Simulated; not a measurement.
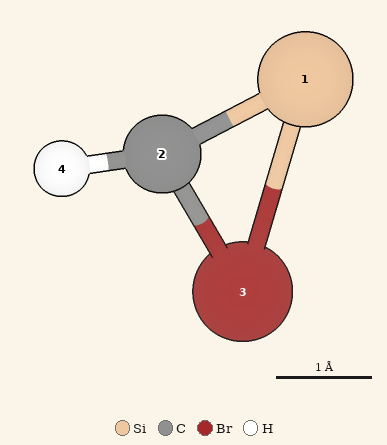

*The structure as given in the input (ball-and-stick view, seen at a tilt; atoms are numbered from 1 in the order of the input).*

Bond lengths as drawn: Br–C 1.98 Å, Br–Si 2.60 Å, C–H 1.08 Å and C–Si 1.70 Å.

Single-point calculation of CHBrSi

System: CHBrSi.
Method: RKS wB97M-V/def2-TZVPP.

The geometry comes from this level: PBE0-D4/def2-TZVP.

### Input file
```yaml
crystal:
  periodic: [false, false, false]
  atoms:
    - {symbol: Si, position_ang: [-1.329989, 0.981977, 0.918319]}
    - {symbol: C, position_ang: [0.213258, 1.343994, 0.291403]}
    - {symbol: Br, position_ang: [0.696151, -0.573606, 0.428560]}
    - {symbol: H, position_ang: [1.009295, 1.956405, -0.101549]}
basis:
  gaussian: {orbitals: def2-TZVPP}
hamiltonian: {xc: {name: wB97M-V}}
```

Command:
```bash
dft run in.yaml --threads 2 --pin off --events-out ev --progress --plain --max-ram 4352MiB
```

### Log
```
Functional definition: wB97M-V
  name "wB97M-V"
  cite "Mardirossian & Head-Gordon, J. Chem. Phys. 144, 214110 (2016) doi:10.1063/1.4952647"
  cite "Becke, J. Chem. Phys. 107, 8554 (1997) doi:10.1063/1.475007"
  cite "Vydrov & Van Voorhis, J. Chem. Phys. 133, 244103 (2010) doi:10.1063/1.3521275"
  # Of w^i u^j: cxij and so on, Table III.
  parameter omega = 0.3/bohr
  parameter cx = 0.15
  parameter cx01 = 1.007
  parameter cx10 = 0.259
  parameter css00 = 0.443
  parameter css04 = -1.437
  parameter css10 = -4.535
  parameter css20 = -3.390
  parameter css43 = 4.278
  parameter cos00 = 1.000
  parameter cos10 = 1.358
  parameter cos20 = 2.924
  parameter cos21 = -8.812
  parameter cos60 = -1.390
  parameter cos61 = 9.142
  parameter b = 6.0
  parameter c = 0.01
  gx(w, u) = 1 - cx + cx01*u + cx10*w
  gss(w, u) = css00 + css04*u^4 + css10*w + css20*w^2 + css43*w^4*u^3
  gos(w, u) = cos00 + cos10*w + (cos20 + cos21*u)*w^2 + (cos60 + cos61*u)*w^6
  exchange = spin_sum(e_x_unif_sr(omega)*gx(b97_w, b97_u_x)) + cx*exact_x_sr(omega) + exact_x_lr(omega)
  correlation = spin_sum(e_c_pw_mod_same_spin*gss(b97_w, b97_u_same))
      + integral(e_c_pw_mod_opposite_spin*gos(b97_w_opposite, b97_u_opposite)) + vv10(b, c)
938 factors; their error is unknown
162 factors; integrals over basis functions are off by at most 5.0e-5 eV
mean field evaluation 1: about -78966.6468 eV, gradient 3.9e1 eV
mean field evaluation 2: about -78965.1865 eV, gradient 4.4e1 eV
mean field evaluation 4: about -78970.3482 eV, gradient 9.3e-1 eV
mean field evaluation 8: about -78970.3550 eV, gradient 3.8e-2 eV
mean field evaluation 16: about -78970.6074 eV, gradient 1.0e-4 eV
mean field -78970.60738323 eV, -2902.1162931335 hartree, gradient 3.7e-5 eV, S^2 0.000000; 0 other end points of the search recorded, 0 dependent functions left out
reference -78970.60741866 eV, -2902.1162944355 hartree; 28, 28 occupied and 107, 107 virtual orbitals, 938 factors
Total energy: -78970.60741866 eV, -2902.1162944355 hartree
```

### Results in brief

| quantity | value |
| --- | --- |
| outcome | converged |
| total energy | −78970.6074 eV |
| SCF solution under orbital rotations | stable |
| hardware | 2 threads of Arm Neoverse V2, 23 GiB of memory available, shared host |
| wall time | 6.5 s (CPU time 12 s) |
| peak memory | 0.33 GiB |
